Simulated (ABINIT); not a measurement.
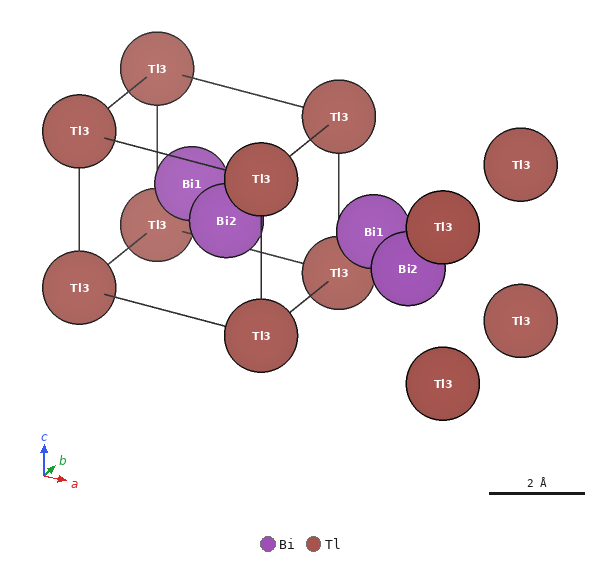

The structure (spheres-only view of the cell of the calculation, repeated 2 × 1 × 1, seen slightly off an axis; atoms are numbered from 1 in the order of the input). An atom can appear more than once, as a periodic image.

# Run report: TlBi₂, phonon calculation (part 1 of 2)

- system: TlBi₂ (P6/mmm, 3 atoms in the cell)
- method: Kohn-Sham DFT of a periodic cell, PBEsol, PseudoDojo NC SR PBEsol v0.4.1 standard, no spin polarisation (ABINIT 10.8.3)

The structure derives from a Materials Project entry.

### Input file
```
# Datasets
ndtset 2

# Pseudopotentials
pp_dirpath "./"
pseudos "Bi.upf, Tl.upf"

# Structure
acell 10.6068123577 10.6068123649 6.4167914832
rprim
     1.0000000000     0.0000000000     0.0000000000
    -0.4999999997     0.8660254040     0.0000000000
     0.0000000000     0.0000000000     1.0000000000
ntypat 2
znucl 83 81
natom 3
typat 1 1 2
chkprim 0
chksymtnons 0
tolsym 1.0e-6
xred
            1/3            2/3            1/2
            2/3            1/3            1/2
            0.0            0.0            0.0

# Plane-wave basis
ecut 897.975746 eV
ecutsm 0.5

# k points
ngkpt 6 6 8
nshiftk 1
shiftk 0.0 0.0 0.0

# Exchange and correlation
ixc -116133

# Bands and occupations
nband 30
occopt 6
tsmear 0.136 eV

# SCF cycle
nstep 80

# Output
prteig 0
prtebands 0
prtwf 0
prtden 0
prtpot 0

# Dataset 1: ground state
kptopt1 1
tolvrs1 1.0e-15
prtwf1 1
tolwfr1 1.0e-14
nbdbuf1 4
nline1 6

# Dataset 2: response at q = 0 to atomic displacements
rfphon2 1
rfatpol2 1 3
rfdir2 1 1 1
getwfk2 1
kptopt2 2
nqpt2 1
qpt2 0.0 0.0 0.0
tolvrs2 1.0e-10
```

### File mrgddb.in
```
merged_DDB
TlBi2
2
runo_DS1_DDB
runo_DS2_DDB
```

### File anaddb.abi
```
ddb_filepath "merged_DDB"
output_file "anaddb.abo"
outdata_prefix "ana"
asr 1
chneut 0
dipdip 0
dieflag 0
enunit 0
eivec 1
nph1l 1
qph1l 0.0 0.0 0.0 1.0
```

Run on 4 threads of Arm Neoverse V2, 24 GiB of memory available, shared host.

Launch command:
```bash
mpirun --bind-to none -np 4 abinit run.abi > log 2>&1
mrgddb < mrgddb.in > mrgddb.log 2>&1
anaddb anaddb.abi > anaddb.log 2>&1
```

### Log
```
.Version 10.8.3 of ABINIT
 DATASET    1 : space group P6/m m m (#191); Bravais hP (primitive hexag.)
================================================================================
 Values of the parameters that define the memory need for DATASET  1.
     intxc =       0    ionmov =       0      iscf =       7    lmnmax =       6
     lnmax =       6     mgfft =      60  mpssoang =       3    mqgrid =    3001
     natom =       3  nloc_mem =       1    nspden =       1   nspinor =       1
    nsppol =       1      nsym =      24    n1xccc =    2501    ntypat =       2
    occopt =       6   xclevel =       2
       mpw =        5704          nfft =      129600          nkpt =          35
================================================================================
================================================================================

 DATASET    2 : space group P6/m m m (#191); Bravais hP (primitive hexag.)
================================================================================
 Values of the parameters that define the memory need for DATASET  2 (RF).
     intxc =       0      iscf =       7    lmnmax =       6     lnmax =       6
     mgfft =      60  mpssoang =       3    mqgrid =    3001     natom =       3
  nloc_mem =       1    nspden =       1   nspinor =       1    nsppol =       1
      nsym =      24    n1xccc =    2501    ntypat =       2    occopt =       6
   xclevel =       2
      nfft =      129600          nkpt =         148
================================================================================
================================================================================

--------------------------------------------------------------------------------
------------- Echo of variables that govern the present computation ------------
--------------------------------------------------------------------------------
 -outvars: echo values of preprocessed input variables --------
            acell      1.0606812358E+01  1.0606812365E+01  6.4167914832E+00 Bohr
              amu      2.08980370E+02  2.04383300E+02
          chkprim           0
      chksymtnons           0
             ecut      3.30000000E+01 Hartree
           ecutsm      5.00000000E-01 Hartree
           getwfk1          0
           getwfk2          1
                       outvar_i_n : Printing only first  50 k-points.
              ixc     -116133
           jdtset        1    2
                       outvar_i_n : Printing only first  50 k-points.
           kptopt1          1
           kptopt2          2
         kptrlatt        6    0    0      0    6    0      0    0    8
          kptrlen      5.13343319E+01
            natom           3
            nband1         30
            nband2         30
           nbdbuf1          4
           nbdbuf2          2
           ndtset           2
            ngfft          60      60      36
             nkpt1         35
             nkpt2        148
            nline1          6
            nline2          4
             nqpt1          0
             nqpt2          1
            nstep          80
             nsym          24
           ntypat           2
                       prtocc : prtvol=0, do not print more k-points.
           occopt           6
        optdriver1          0
        optdriver2          1
           prtden           0
        prtebands           0
           prteig           0
            prtwf1          1
            prtwf2          0
           rfphon1          0
           rfphon2          1
            rprim      1.0000000000E+00  0.0000000000E+00  0.0000000000E+00
                      -4.9999999970E-01  8.6602540400E-01  0.0000000000E+00
                       0.0000000000E+00  0.0000000000E+00  1.0000000000E+00
          spgroup         191
           tolsym      1.00000000E-06
           tolvrs1     1.00000000E-15
           tolvrs2     1.00000000E-10
           tolwfr1     1.00000000E-14
           tolwfr2     0.00000000E+00
           tsmear      4.99790782E-03 Hartree
            typat      1  1  2
                       outvars : Printing only first  50 k-points.
           xangst     -1.4744827927E-10  3.2405997312E+00  1.6978099089E+00
                       2.8064416880E+00  1.6202998656E+00  1.6978099089E+00
                       0.0000000000E+00  0.0000000000E+00  0.0000000000E+00
            xcart     -2.7863686556E-10  6.1238459756E+00  3.2083957416E+00
                       5.3034061787E+00  3.0619229878E+00  3.2083957416E+00
                       0.0000000000E+00  0.0000000000E+00  0.0000000000E+00
             xred      3.3333333333E-01  6.6666666667E-01  5.0000000000E-01
                       6.6666666667E-01  3.3333333333E-01  5.0000000000E-01
                       0.0000000000E+00  0.0000000000E+00  0.0000000000E+00
            znucl       83.00000   81.00000

================================================================================

 chkinp: Checking input parameters for consistency, jdtset=   1.

 chkinp: Checking input parameters for consistency, jdtset=   2.

================================================================================
== DATASET  1 ==================================================================

--- !DatasetInfo
iteration_state: {dtset: 1, }
dimensions: {natom: 3, nkpt: 35, mband: 30, nsppol: 1, nspinor: 1, nspden: 1, mpw: 5704, }
cutoff_energies: {ecut:  33.0, pawecutdg:  -1.0, }
electrons: {nelect:   4.30000000E+01, charge:   0.00000000E+00, occopt:   6.00000000E+00, tsmear:   4.99790782E-03, }
meta: {optdriver: 0, ionmov: 0, optcell: 0, iscf: 7, paral_kgb: 0, }
...

 Real(R)+Recip(G) space primitive vectors, cartesian coordinates (Bohr,Bohr^-1):
 R(1)= 10.6068124  0.0000000  0.0000000  G(1)=  0.0942790  0.0544320  0.0000000
 R(2)= -5.3034062  9.1857690  0.0000000  G(2)=  0.0000000  0.1088640  0.0000000
 R(3)=  0.0000000  0.0000000  6.4167915  G(3)=  0.0000000  0.0000000  0.1558411
 Unit cell volume ucvol=  6.2519908E+02 bohr^3
 Angles (23,13,12)=  9.00000000E+01  9.00000000E+01  1.20000000E+02 degrees

 getcut: wavevector=  0.0000  0.0000  0.0000  ngfft=  60  60  36
         ecut(hartree)=     33.000   => boxcut(ratio)=   2.16951

--- Pseudopotential description ------------------------------------------------
- pspini: atom type   1  psp file is ./Bi.upf
  83.00000  15.00000  180301                  znucl, zion, pspdat
12 -116133 2 -1 1472                          pspcod,pspxc,lmax,lloc,mmax
     nproj     2     2     2

- pspini: atom type   2  psp file is ./Tl.upf
  81.00000  13.00000  180301                  znucl, zion, pspdat
12 -116133 2 -1 2008                          pspcod,pspxc,lmax,lloc,mmax
     nproj     2     2     2

   5.29093925E+03                                ecore*ucvol(ha*bohr**3)
--------------------------------------------------------------------------------

================================================================================

--- !BeginCycle
iteration_state: {dtset: 1, }
solver: {iscf: 7, nstep: 80, nline: 6, wfoptalg: 0, }
tolerances: {tolwfr: 1.00E-14, tolvrs: 1.00E-15, }
...

     iter   Etot(hartree)      deltaE(h)  residm     vres2
 ETOT  1  -224.50881456250    -2.245E+02 3.028E-02 1.512E+01
 ETOT  2  -224.54902057648    -4.021E-02 2.074E-07 1.737E+00
 ETOT  3  -224.54939170340    -3.711E-04 1.043E-05 8.065E-03
 ETOT  4  -224.54939267709    -9.737E-07 2.652E-08 5.404E-04
 ETOT  5  -224.54939277137    -9.428E-08 2.762E-09 4.893E-05
 ETOT  6  -224.54939277541    -4.046E-09 1.326E-10 1.185E-06
 ETOT  7  -224.54939277553    -1.173E-10 1.951E-12 9.453E-09
 ETOT  8  -224.54939277553    -7.105E-13 1.867E-14 1.836E-10
 ETOT  9  -224.54939277552     4.661E-12 9.838E-15 7.455E-12
 ETOT 10  -224.54939277553    -3.666E-12 9.615E-15 1.227E-13
 ETOT 11  -224.54939277553    -8.811E-13 9.534E-15 5.770E-15
 ETOT 12  -224.54939277553     1.393E-12 9.518E-15 4.660E-16

 At SCF step   12  max residual=  9.52E-15 < tolwfr=  1.00E-14 AND vres2   =  4.66E-16 < tolvrs=  1.00E-15 =>converged.

 Cartesian components of stress tensor (hartree/bohr^3)
  sigma(1 1)=  4.48661281E-06  sigma(3 2)=  0.00000000E+00
  sigma(2 2)=  4.48658769E-06  sigma(3 1)=  0.00000000E+00
  sigma(3 3)=  4.05930789E-05  sigma(2 1)=  6.16102112E-13

--- !ResultsGS
iteration_state: {dtset: 1, }
comment   : Summary of ground state results
lattice_vectors:
- [ 10.6068124,   0.0000000,   0.0000000, ]
- [ -5.3034062,   9.1857690,   0.0000000, ]
- [  0.0000000,   0.0000000,   6.4167915, ]
lattice_lengths: [  10.60681,   10.60681,    6.41679, ]
lattice_angles: [ 90.000,  90.000, 120.000, ] # degrees, (23, 13, 12)
lattice_volume:   6.2519908E+02
convergence: {deltae:  1.393E-12, res2:  4.660E-16, residm:  9.518E-15, diffor: null, }
etotal    :  -2.24549393E+02
entropy   :   0.00000000E+00
fermie    :   2.18558517E-01
cartesian_stress_tensor: # hartree/bohr^3
- [  4.48661281E-06,   6.16102112E-13,   0.00000000E+00, ]
- [  6.16102112E-13,   4.48658769E-06,   0.00000000E+00, ]
- [  0.00000000E+00,   0.00000000E+00,   4.05930789E-05, ]
pressure_GPa:  -4.8610E-01
xred      :
- [  3.3333E-01,   6.6667E-01,   5.0000E-01, Bi]
- [  6.6667E-01,   3.3333E-01,   5.0000E-01, Bi]
- [  0.0000E+00,   0.0000E+00,   0.0000E+00, Tl]
cartesian_forces: # hartree/bohr
- [  1.08313593E-27,   8.12953470E-27,  -0.00000000E+00, ]
- [  1.08313593E-27,  -6.87883705E-27,  -0.00000000E+00, ]
- [ -2.16627187E-27,  -1.25069765E-27,  -0.00000000E+00, ]
force_length_stats: {min:   2.50139529E-27, max:   8.20137293E-27, mean:   5.88878600E-27, }
...

 Integrated electronic density in atomic spheres:
 ------------------------------------------------
 Atom  Sphere_radius  Integrated_density
    1        2.00000         10.69545401
    2        2.00000         10.69545401
    3        2.00000          9.35535818
================================================================================

 ----iterations are completed or convergence reached----

 Mean square residual over all n,k,spin=   43.757E-16; max=  95.176E-16
 reduced coordinates (array xred) for    3 atoms
       0.333333333333      0.666666666667      0.500000000000
       0.666666666667      0.333333333333      0.500000000000
       0.000000000000      0.000000000000      0.000000000000
 rms dE/dt=  3.6330E-26; max dE/dt=  6.8932E-26; dE/dt below (all hartree)
    1      -0.000000000000     -0.000000000000      0.000000000000
    2      -0.000000000000      0.000000000000      0.000000000000
    3       0.000000000000      0.000000000000      0.000000000000

 cartesian coordinates (angstrom) at end:
    1     -0.00000000014745     3.24059973119194     1.69780990886114
    2      2.80644168803193     1.62029986559597     1.69780990886114
    3      0.00000000000000     0.00000000000000     0.00000000000000

 cartesian forces (hartree/bohr) at end:
    1      0.00000000000000     0.00000000000000    -0.00000000000000
    2      0.00000000000000    -0.00000000000000    -0.00000000000000
    3     -0.00000000000000    -0.00000000000000    -0.00000000000000
 frms,max,avg= 3.6819542E-27 8.1295347E-27   0.000E+00  0.000E+00  0.000E+00 h/b

 cartesian forces (eV/Angstrom) at end:
    1      0.00000000000000     0.00000000000000    -0.00000000000000
    2      0.00000000000000    -0.00000000000000    -0.00000000000000
    3     -0.00000000000000    -0.00000000000000    -0.00000000000000
 frms,max,avg= 1.8933370E-25 4.1803748E-25   0.000E+00  0.000E+00  0.000E+00 e/A
 length scales= 10.606812357700 10.606812364900  6.416791483200 bohr
              =  5.612883376211  5.612883380021  3.395619817722 angstroms
 Fermi (or HOMO) energy (hartree) =   0.21856   Average Vxc (hartree)=  -0.39056
 Eigenvalues (hartree) for nkpt=  35  k points:
 kpt#   1, nband= 30, wtk=  0.00347, kpt=  0.0000  0.0000  0.0000 (reduced coord)
  -0.63263   -0.62986   -0.62986   -0.62831   -0.62685   -0.62685   -0.62633   -0.62633
  -0.62465   -0.62465   -0.26698   -0.21766   -0.20785   -0.20785   -0.20216   -0.20216
  -0.14830   -0.00689    0.09365    0.09365    0.14204    0.14204    0.28661    0.41077
   0.44595    0.46665    0.46665    0.53588    0.61130    0.61131
      occupation numbers for kpt#   1
   2.00000    2.00000    2.00000    2.00000    2.00000    2.00000    2.00000    2.00000
   2.00000    2.00000    2.00000    2.00000    2.00000    2.00000    2.00000    2.00000
   2.00000    2.00000    2.00000    2.00000    2.00000    2.00000    0.00000    0.00000
   0.00000    0.00000    0.00000    0.00000    0.00000    0.00000
 prteigrs : prtvol=0 or 1, do not print more k-points.
```
